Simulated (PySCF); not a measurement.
## SnTe: 7 runs along one coordinate

System: SnTe (Fm-3m, 2 atoms in the cell).
Method: Kohn-Sham DFT of a periodic cell in Gaussian orbitals, PBEsol, DZVP-MOLOPT-SR/GTH-PBE, no spin polarisation (PySCF 2.14.0).

The 7 runs differ only in the geometry, by an even scaling of the cell at fixed fractional positions. The structure derives from an entry of the Crystallography Open Database.

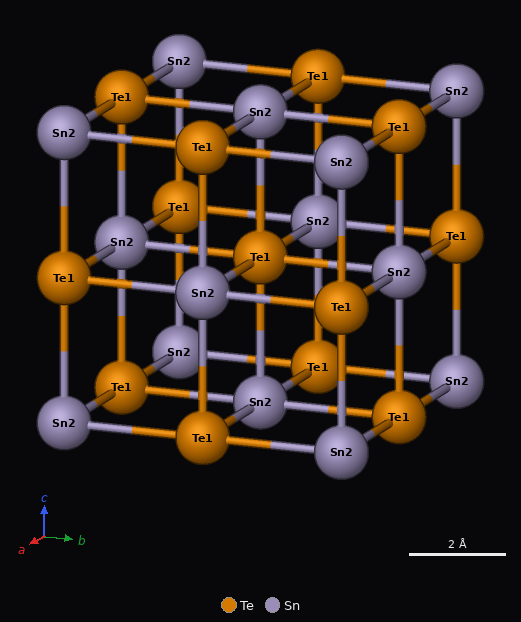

Figure 1. The structure of run 4 (ball-and-stick view of the cell 4 times as large as that of the calculation, set on its symmetry axes, seen slightly off an axis; atoms are numbered from 1 in the order of the input). An atom can appear more than once, as a periodic image.

### The input of run 4
```python
import json
import numpy as np
from pyscf.pbc import gto, scf, dft, df

cell = gto.Cell()
cell.basis = {'Sn': 'DZVP-MOLOPT-SR-GTH-q4', 'Te': 'DZVP-MOLOPT-SR-GTH-q6'}
cell.pseudo = {'Sn': 'GTH-PBE-q4', 'Te': 'GTH-PBE-q6'}
cell.fromfile('SnTe.cif')
cell.ke_cutoff = 50  # hartree
cell.exp_to_discard = 0.02
cell.precision = 1e-08
cell.space_group_symmetry = True
cell.symmorphic = False
cell.max_memory = 5880  # MB
cell.verbose = 4
cell.build()

res = {}
kpts = cell.make_kpts([7, 7, 7], space_group_symmetry=True, time_reversal_symmetry=True)
cell.space_group_symmetry = False  # the mesh holds the operations; no search on the supercells of the integral code
mf = dft.KRKS(cell, kpts, xc='pbesol')
mf = mf.multigrid_numint()
mf = mf.smearing(sigma=0.00183747, method='fermi')  # hartree
mf.conv_tol = 1e-07
mf.max_cycle = 60

mf.kernel()
res.update(converged=bool(mf.converged), e_tot=mf.e_tot, nelec=cell.nelectron, nao=cell.nao, mesh=list(map(int, cell.mesh)), a=cell.lattice_vectors().tolist(), coords=cell.atom_coords().tolist(),
           mo_energy=[np.real(x).tolist() for x in mf.mo_energy], mo_occ=[np.real(x).tolist() for x in mf.mo_occ])
res.update(e_free=mf.e_free, e_zero=mf.e_zero)
res.update(kpts=kpts.kpts_scaled_ibz.tolist(), weights=kpts.weights_ibz.tolist())
res['parts'] = {k: float(np.real(v)) for k, v in mf.scf_summary.items() if np.isscalar(v)}
json.dump(res, open('results.json', 'w'))
if not mf.converged:
    raise SystemExit('SCF not converged')

print('levels (eV)')
for i, kp in enumerate(res['kpts'][:40]):
    print('k %7.4f %7.4f %7.4f  ' % tuple(kp), ' '.join('%.3f' % (x * 27.211386) for x in res['mo_energy'][i][:10]))

mf = mf.to_khf()  # unfold to the whole mesh
kpts = mf.kpts
# Mulliken populations
dm, s = np.asarray(mf.make_rdm1()), np.asarray(mf.get_ovlp())
sites = cell.aoslice_by_atom()[:, 2:]
tot = np.einsum('kij,kji->i', dm, s).real / len(kpts)
res['mulliken'] = [cell.atom_charge(i) - tot[a0:a1].sum() for i, (a0, a1) in enumerate(sites)]
print('Mulliken charges', np.round(res['mulliken'], 5))
res['done'] = True
json.dump(res, open('results.json', 'w'))
```

### File SnTe.cif of run 4
```
data_SnTe
_cell_length_a 4.45597480
_cell_length_b 4.45597480
_cell_length_c 4.45597480
_cell_angle_alpha 60.00000000
_cell_angle_beta 60.00000000
_cell_angle_gamma 60.00000000
_space_group_name_H-M_alt 'P1'
_space_group_name_Hall 'P 1'
_space_group_IT_number 1
loop_
_space_group_symop_operation_xyz
'x,y,z'
loop_
_atom_site_label
_atom_site_type_symbol
_atom_site_symmetry_multiplicity
_atom_site_Wyckoff_symbol
_atom_site_fract_x
_atom_site_fract_y
_atom_site_fract_z
_atom_site_occupancy
Te1 Te 1 a 0.5000000000 0.5000000000 0.5000000000 1
Sn1 Sn 1 a 0.0000000000 0.0000000000 0.0000000000 1
```

Command:
```bash
OMP_NUM_THREADS=4 python -u run.py > log
```

Lattice vectors (Å) and fractional positions of run 4:
```
   0.000000    3.150850    3.150850
   3.150850    0.000000    3.150850
   3.150850    3.150850    0.000000
Te  0.500000  0.500000  0.500000
Sn  0.000000  0.000000  0.000000
```

Run 2 has the same physical settings and fractional positions; its lattice vectors (Å) are:
```
   0.000000    3.108266    3.108266
   3.108266    0.000000    3.108266
   3.108266    3.108266    0.000000
```

### Results, with one run withheld

```tsv
run	volume per atom (Å³)	free energy per atom, from the lowest run given (meV)	gap on the mesh (eV)
1	29.404	49.88	0.57
2	30.030	?	?
3	30.656	16.68	0.66
4	31.281	7.16	0.71
5	31.907	1.74	0.71
6	32.532	0.00	0.71
7	33.158	1.57	0.71
```

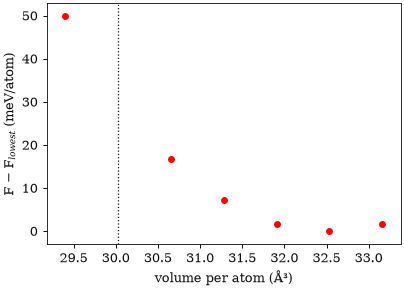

Figure 2. Free energy per atom of the runs given; the dotted line marks run 2.

Estimate the energy of run 2 from the others.

A cubic polynomial in V^(−2/3) (the Birch–Murnaghan form), fitted to the 6 runs given, misses them by at most 0.01 meV per atom. With x = V^(−2/3) − 0.10037 Å⁻², it reads F = 5.3356 + 4751.4 x + 1.0622e+06 x² + 2.2738e+06 x³ (meV per atom). At run 2 it gives 30.75 meV per atom, and the run itself gives 30.74. The fit has its minimum at 32.537 Å³ per atom, where V d²F/dV² gives 44.1 GPa: the bulk modulus at this level, since symmetry fixes the shape and the positions. The gap on the mesh lies between 0.57 eV (run 1) and 0.71 eV (run 5); run 2 has 0.62 eV. These are gaps of this functional on this mesh, which can miss the band edges; they aren't the measured gap.

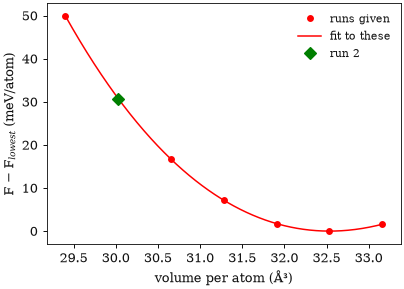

Figure 3. The fit and the withheld run.

### Output, shortened to warnings, some set-up lines, iterations and results (run 2)
```
k-points in IBZ                         weights
[...]
cycle= 1 E= -11.6475882646578  delta_E= -0.0785  |g|= 0.177  |ddm|= 11.2
cycle= 2 E= -11.6479558907123  delta_E= -0.000368  |g|= 0.138  |ddm|= 1.08
cycle= 3 E= -11.6485452526655  delta_E= -0.000589  |g|= 0.0312  |ddm|= 0.538
cycle= 4 E= -11.6485823423921  delta_E= -3.71e-05  |g|= 0.000169  |ddm|= 0.114
cycle= 5 E= -11.6485823412387  delta_E= 1.15e-09  |g|= 4.29e-07  |ddm|= 0.000533
    sigma = 0.00183747  Optimized mu = 0.2569611189  entropy = 0.00226945948195
nelec by numeric integration = 10.000000000000025
    Total E(T) = -11.648582341229  Free energy = -11.6485865112927  E0 = -11.6485844262609
Extra cycle  E= -11.648582341229  delta_E= 9.7e-12  |g|= 3.6e-07  |ddm|= 2.32e-06
converged SCF energy = -11.648582341229
levels (eV)
k  0.0000  0.0000  0.0000   -6.176 2.454 4.697 4.697 4.697 10.590 10.590 10.590 11.844 11.844
k  0.5714  0.5714  0.0000   -4.600 0.207 1.519 2.997 2.997 9.053 12.204 12.204 13.132 16.094
k  0.5714  0.5714  0.5714   -4.908 -1.468 4.924 4.924 6.703 7.320 7.320 7.450 15.477 16.569
k  0.7143  0.7143  0.0000   -5.297 0.364 3.488 3.488 3.989 9.783 9.918 11.376 11.376 15.291
k  0.7143  0.7143  0.2857   -4.507 -0.947 1.884 3.649 4.363 9.548 9.921 12.050 12.189 16.437
k  0.7143  0.7143  0.4286   -4.694 -1.001 2.112 4.331 5.291 8.316 8.854 11.950 14.669 14.850
k  0.7143  0.7143  0.7143   -5.504 -0.219 4.786 4.786 6.155 8.191 8.191 8.452 13.566 14.010
k  0.8571  0.4286  0.4286   -4.444 -0.078 1.058 3.098 3.406 9.635 11.325 11.782 13.548 17.635
k  0.8571  0.5714  0.2857   -4.408 -0.731 1.588 2.374 5.647 8.168 11.497 12.559 12.820 14.443
k  0.8571  0.5714  0.4286   -4.512 -0.415 1.664 2.459 4.588 9.568 10.320 12.565 12.629 16.517
k  0.8571  0.5714  0.5714   -4.841 -0.289 2.561 3.353 3.746 9.941 10.799 10.979 11.590 17.104
k  0.8571  0.7143  0.4286   -4.635 -1.031 2.567 3.102 5.837 7.656 10.426 11.324 12.889 15.382
k  0.8571  0.7143  0.5714   -5.114 -0.355 2.967 3.940 5.219 8.614 9.516 10.833 11.951 15.997
k  0.8571  0.8571 -0.0000   -5.942 1.394 4.258 4.258 6.123 8.063 10.700 10.700 11.064 13.282
k  0.8571  0.8571  0.1429   -5.552 0.280 4.020 4.165 5.695 8.085 9.963 10.118 11.248 14.822
k  0.8571  0.8571  0.2857   -4.970 -1.000 3.941 4.110 5.221 8.487 8.765 9.468 12.669 16.867
k  0.8571  0.8571  0.4286   -4.710 -1.473 3.446 4.529 5.654 7.852 8.071 9.797 14.885 16.142
k  0.8571  0.8571  0.5714   -5.165 -0.685 3.314 5.061 6.509 7.482 7.496 10.487 13.531 14.059
k  0.8571  0.8571  0.7143   -5.716 0.538 3.780 5.123 6.344 8.115 8.120 10.714 12.560 12.644
k  0.8571  0.8571  0.8571   -6.001 1.418 4.709 4.709 5.392 9.570 9.570 9.751 12.309 12.412
Mulliken charges [-0.16576  0.16576]
```

Cost: 7 timed runs behind this (inputs of 2 atoms) took 26 to 36 s of wall time each (median 30 s), on 4 threads of Intel Xeon 6975P-C (Granite Rapids). The hosts were shared with other jobs.
